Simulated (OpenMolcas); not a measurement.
# Nb²⁺ among point charges: CASSCF levels and susceptibility, part 2 of 2

Aim: the splitting of the states of Nb²⁺ in the field of 6 point charges, its lowest levels with spin-orbit coupling and its magnetic susceptibility.

OpenMolcas 26.06; ANO-RCC-VDZP, DKH2, active space 3 electrons in 5 orbitals (4d), orbitals: per spin and parity. Surroundings: 6 point charges of -1.7 e arranged as a tetragonal octahedron (D4h), 2.17 Å from the ion, with the axial distance 1.910 Å. The active orbitals were held to one l. Earlier steps stand in the parts before.

## 5. RASSI: spin-orbit coupling between the states

Input file a.inp:

```
&RASSI
NrOfJobIphs=2 10 40
1 2 3 4 5 6 7 8 9 10
1 2 3 4 5 6 7 8 9 10 11 12 13 14 15 16 17 18 19 20 21 22 23 24 25 26 27
28 29 30 31 32 33 34 35 36 37 38 39 40
IphNames
JOB001
JOB002
EJob
SpinOrbit
DIPRint=1.0
SOCoupling=1000.0
Subsets=2
Property=9
'ANGMOM' 1 'ANGMOM' 2 'ANGMOM' 3 'MLTPL  1' 1 'MLTPL  1' 2 'MLTPL  1' 3
'AMFI' 1 'AMFI' 2 'AMFI' 3
SOProperty=3
'ANGMOM' 1 'ANGMOM' 2 'ANGMOM' 3
```

Launch:

```
$ OMP_NUM_THREADS=1 MOLCAS_MEM=1689 MOLCAS_PROJECT=a pymolcas a.inp > a.log
```

The log of the run:

```text
SPIN-FREE ENERGIES:
  (Shifted by EMIN (a.u.) =      -3821.4551656019)

 SF State       Relative EMIN(au)   Rel lowest level(eV)    D:o, cm**(-1)      L_eff

     1             0.0000000000        0.0000000000              0.0000         2.9
    11             0.0417048709        1.1348473513           9153.1612         3.7
    12             0.0417048709        1.1348473513           9153.1612         3.7
    13             0.0492702104        1.3407107252          10813.5613         3.8
    14             0.0510266928        1.3885070478          11199.0646         3.8
    15             0.0527474408        1.4353309850          11576.7251         3.8
     2             0.0656625781        1.7867697738          14411.2701         2.5
     3             0.0656625781        1.7867697738          14411.2701         2.5
     4             0.0676786301        1.8416293440          14853.7424         2.9
    16             0.0775293132        2.1096800873          17015.7174         3.3
    17             0.0842889692        2.2936196976          18499.2904         3.7
    18             0.0842889692        2.2936196976          18499.2904         3.7
     5             0.1086150273        2.9555654609          23838.2431         2.4
     6             0.1086150273        2.9555654609          23838.2431         2.4
    19             0.1086840489        2.9574436343          23853.3916         4.3
    20             0.1086840489        2.9574436343          23853.3916         4.3
    21             0.1158147180        3.1514790232          25418.3925         3.8
    22             0.1205629341        3.2806845667          26460.5055         3.2
    23             0.1217285246        3.3124018999          26716.3231         3.6
    24             0.1225523319        3.3348188382          26897.1279         4.1
    25             0.1299498912        3.5361166829          28520.7045         3.7
    26             0.1305362192        3.5520714800          28649.3886         2.6
    27             0.1305362192        3.5520714800          28649.3886         2.6
     7             0.1406305443        3.8267520587          30864.8369         2.6
    28             0.1516007782        4.1252673316          33272.5249         4.3
    29             0.1516007782        4.1252673316          33272.5249         4.3
    30             0.1649525552        4.4885876913          36202.9012         3.2
    31             0.1714523260        4.6654554658          37629.4360         2.7
    32             0.1714523260        4.6654554658          37629.4360         2.7
     8             0.1748329820        4.7574478017          38371.4043         1.6
    10             0.1878801031        5.1124780521          41234.9164         2.4
     9             0.1878801031        5.1124780521          41234.9164         2.4
    33             0.1882201619        5.1217315248          41309.5506         4.0
    34             0.2043099469        5.5595568778          44840.8503         2.9
    35             0.2073227470        5.6415393470          45502.0835         3.6
    36             0.2073227470        5.6415393470          45502.0835         3.6
    37             0.2089867254        5.6868185058          45867.2845         4.5
    38             0.2124606468        5.7813487224          46629.7221         2.6
    39             0.2284820323        6.2173128321          50146.0098         2.7
    40             0.2327252383        6.3327763485          51077.2859         4.2
Eigenvalues of complex Hamiltonian:
   -----------------------------------
  (Shifted by EMIN (a.u.) =      -3821.4551656019)

 SO State       Relative EMIN(au)   Rel lowest level(eV)    D:o, cm**(-1)     J-value

     1            -0.0002074142        0.0000000000              0.0000         2.5
     2            -0.0002074142        0.0000000000              0.0000         2.5
     3            -0.0001973260        0.0002745124              2.2141         2.7
     4            -0.0001973260        0.0002745124              2.2141         2.7
     5             0.0405263698        1.1084227288           8940.0322         2.5
     6             0.0405263698        1.1084227288           8940.0322         2.5
     7             0.0421253841        1.1519341253           9290.9753         2.6
     8             0.0421253841        1.1519341253           9290.9753         2.6
     9             0.0488587443        1.3351581909          10768.7771         3.5
    10             0.0488587443        1.3351581909          10768.7771         3.5
    11             0.0505726397        1.3817956605          11144.9336         2.6
    12             0.0505726397        1.3817956605          11144.9336         2.6
    13             0.0526283201        1.4377335718          11596.1033         2.6
    14             0.0526283201        1.4377335718          11596.1033         2.6
    15             0.0649788298        1.7738080631          14306.7269         2.5
    16             0.0649788298        1.7738080631          14306.7269         2.5
    17             0.0652690101        1.7817042710          14370.4141         2.5
    18             0.0652690101        1.7817042710          14370.4141         2.5
    19             0.0654152818        1.7856845276          14402.5170         2.2
    20             0.0654152818        1.7856845276          14402.5170         2.2
    21             0.0662909590        1.8095129164          14594.7059         2.6
    22             0.0662909590        1.8095129164          14594.7059         2.6
    23             0.0678509874        1.8519634515          14937.0926         2.8
    24             0.0678509874        1.8519634515          14937.0926         2.8
    25             0.0685700515        1.8715301837          15094.9089         3.3
    26             0.0685700515        1.8715301837          15094.9089         3.3
    27             0.0772155395        2.1067858966          16992.3742         2.8
    28             0.0772155395        2.1067858966          16992.3742         2.8
    29             0.0839286885        2.2894599876          18465.7401         3.5
    30             0.0839286885        2.2894599876          18465.7401         3.5
    31             0.0848343747        2.3141049635          18664.5153         3.5
    32             0.0848343747        2.3141049635          18664.5153         3.5
    33             0.1073533329        2.9268770326          23606.8553         1.6
    34             0.1073533329        2.9268770326          23606.8553         1.6
    35             0.1078391212        2.9400960070          23713.4735         2.5
    36             0.1078391212        2.9400960070          23713.4735         2.5
    37             0.1081604930        2.9488409788          23784.0065         2.0
    38             0.1081604930        2.9488409788          23784.0065         2.0
    39             0.1090436867        2.9728739041          23977.8451         2.0
    40             0.1090436867        2.9728739041          23977.8451         2.0
    41             0.1093988754        2.9825390807          24055.8000         2.5
Weights of the five most important spin-orbit-free states for each spin-orbit state.

 SO State  Total energy (au)           Spin-free states, spin, and weights
 -------------------------------------------------------------------------------------------------------
    1        -0.000207       1 1.5  0.9971    4 1.5  0.0010   11 0.5  0.0003   12 0.5  0.0003    3 1.5  0.0002
    2        -0.000207       1 1.5  0.9971    4 1.5  0.0010   11 0.5  0.0003   12 0.5  0.0003    3 1.5  0.0002
    3        -0.000197       1 1.5  0.9975    2 1.5  0.0005    3 1.5  0.0005   16 0.5  0.0005   24 0.5  0.0002
    4        -0.000197       1 1.5  0.9975    2 1.5  0.0005    3 1.5  0.0005   16 0.5  0.0005   24 0.5  0.0002
    5         0.040526      11 0.5  0.4905   12 0.5  0.4905   15 0.5  0.0048    3 1.5  0.0040    2 1.5  0.0040
    6         0.040526      11 0.5  0.4905   12 0.5  0.4905   15 0.5  0.0048    3 1.5  0.0040    2 1.5  0.0040
    7         0.042125      12 0.5  0.4915   11 0.5  0.4915   13 0.5  0.0073    2 1.5  0.0038    3 1.5  0.0038
    8         0.042125      12 0.5  0.4915   11 0.5  0.4915   13 0.5  0.0073    2 1.5  0.0038    3 1.5  0.0038
    9         0.048859      13 0.5  0.9738    4 1.5  0.0112   12 0.5  0.0033   11 0.5  0.0033    3 1.5  0.0029
   10         0.048859      13 0.5  0.9738    4 1.5  0.0112   12 0.5  0.0033   11 0.5  0.0033    3 1.5  0.0029
   11         0.050573      14 0.5  0.9458   15 0.5  0.0333    2 1.5  0.0077    3 1.5  0.0077   11 0.5  0.0013
   12         0.050573      14 0.5  0.9458   15 0.5  0.0333    2 1.5  0.0077    3 1.5  0.0077   11 0.5  0.0013
```

These steps: 9.7 s of run time, 1 thread of Arm Neoverse V1, shared host.

States without spin-orbit coupling:

```
state  degeneracy  E (cm-1)  free-ion L (%)
  4B1           1         0         F (100)
   2E           2      9153          H (38)
  2B1           1     10814          G (59)
  2A1           1     11199          G (57)
  2A2           1     11577          G (37)
   4E           2     14411          F (71)
  4B2           1     14854         F (100)
  2B2           1     17016          D (48)
   2E           2     18499          H (40)
   4E           2     23838          F (65)
   2E           2     23853          H (58)
  2A1           1     25418          G (90)
  2B1           1     26461          D (44)
  2A2           1     26716          H (36)
  2B2           1     26897          G (54)
  2A1           1     28521          H (48)
   2E           2     28649          F (41)
  4A2           1     30865          F (78)
   2E           2     33273          H (50)
  2B1           1     36203          D (50)
   2E           2     37629          F (42)
  4A2           1     38371          P (78)
   4E           2     41235          F (64)
  2A2           1     41310          H (62)
```

With spin-orbit coupling:

```
E (cm-1)  Degeneracy  Label  2S+1               g
     0.0           2   E1/2     4  0.00 0.00 5.75
     2.2           2   E3/2     4  1.92 3.86 3.86
    8940           2   E1/2     2  0.19 0.19 0.62
    9291           2   E3/2     2  0.48 0.48 4.46
   10769           2   E3/2     2  1.98 2.32 2.32
   11145           2   E1/2     2  0.16 1.67 1.67
   11596           2   E1/2     2  1.65 1.65 3.34
   14307           2   E1/2     4  1.02 1.02 3.98
   14370           2   E1/2     4  0.77 0.87 0.87
   14403           2   E3/2     4  0.44 1.86 1.86
   14595           2   E3/2     4  2.74 2.74 4.34
   14937           2   E1/2     4  0.00 0.00 5.49
   15095           2   E3/2     4  2.12 4.66 4.66
   16992           2   E3/2     2  1.56 1.56 1.64
   18466           2   E3/2     2  0.46 0.46 4.04
   18665           2   E1/2     2  0.09 0.09 0.18
   23607           2   E3/2     4  0.62 0.62 3.12
   23713           2   E1/2     2  0.19 0.19 0.70
   23784           2   E3/2     4  0.63 0.63 0.66
   23978           2   E1/2     4  0.54 0.54 4.43
   24056           2   E3/2     2  0.14 0.14 3.19
   24154           2   E1/2     4  0.61 0.61 8.33
   25493           2   E1/2     2  2.02 2.02 2.52
   26457           2   E3/2     2  1.98 1.98 2.53
```

The table of states holds 24 of 37 computed; the rest, higher up, is left out. Principal g values are given for doublets only; a zero marks a field direction without first-order Zeeman splitting.

Powder χT (cm³ K/mol): 1.62 at 2 K, 1.71 at 5 K, 1.73 at 10 K, 1.74 at 20 K, 1.74 at 50 K, 1.75 at 100 K, 1.75 at 150 K, 1.76 at 200 K, 1.77 at 250 K, 1.77 at 300 K.

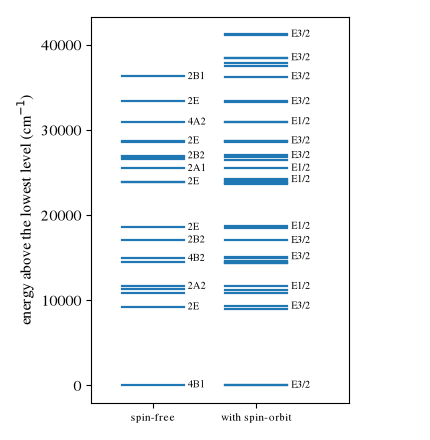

The states in the field without (left) and with (right) spin-orbit coupling.

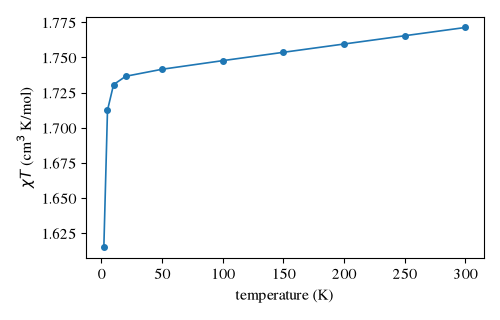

χT against temperature.

## 6. Outcome

This closing draws on all 2 parts.

```
                                            quantity                              value
                                              method                             CASSCF
                              spin-free ground state    4B1, 1-fold in its orbital part
first state of the same spin within the active space                   4E at 14400 cm⁻¹
                                        lowest level  2-fold E1/2, g = 0.00, 0.00, 5.75
                                          next level                           2.2 cm⁻¹
                                         χT at 300 K                     1.77 cm³ K/mol
                           effective moment at 300 K                            3.76 μB
```

**Reading.** The spin-free ground state (4B1) comes to 100 % from free-ion F terms and keeps the highest spin of the shell. χT at 300 K is 1.77, against 1.88 cm³ K/mol for the spin alone; near agreement at one temperature doesn't show that the orbital moment is quenched. The field of point charges can differ much from that of real complexes. This is an electrostatic model: the charges have no orbitals.
